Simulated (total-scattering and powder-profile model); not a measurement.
# CsPbBr₃: G(r) from the crystal structure

CsPbBr₃ (space group Pm3̄m, No. 221); a = 5.870 Å. G(r) = 4πr(ρ(r) − ρ₀) was simulated for X-rays from the atoms' positions and thermal motion, cut at Q = 25 Å⁻¹ as a measurement would be.

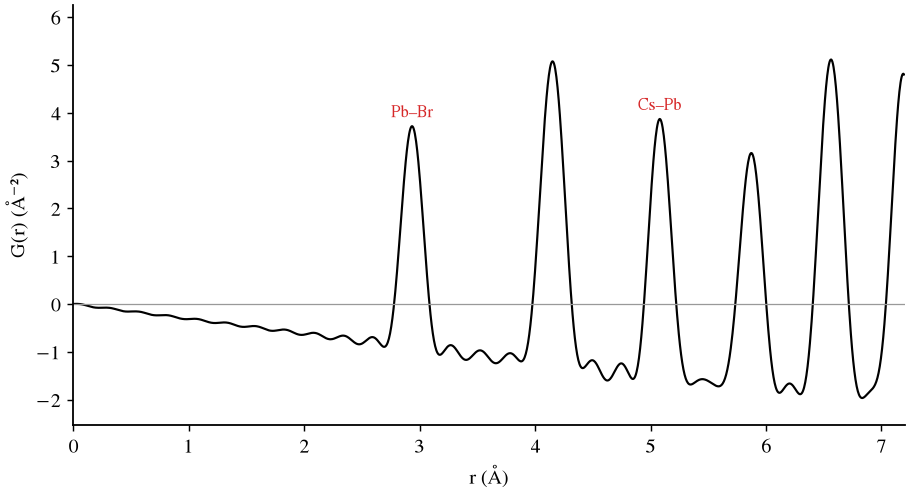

The first peak, at 2.94 Å, comes from Pb–Br pairs: in the structure Pb has six Br neighbours at 2.94 Å. Next come Br–Br pairs at 4.15 Å and Cs–Br pairs at 4.15 Å. Below the first distance there are no pairs, so G(r) falls along −4πρ₀r, here with ρ₀ = 0.025 atoms/Å³; the ripples on that line and between the peaks come from the cut at Q = 25 Å⁻¹. With X-rays a pair counts by the product of its electrons: Pb–Pb weighs 5.5 times as much as Br–Br.
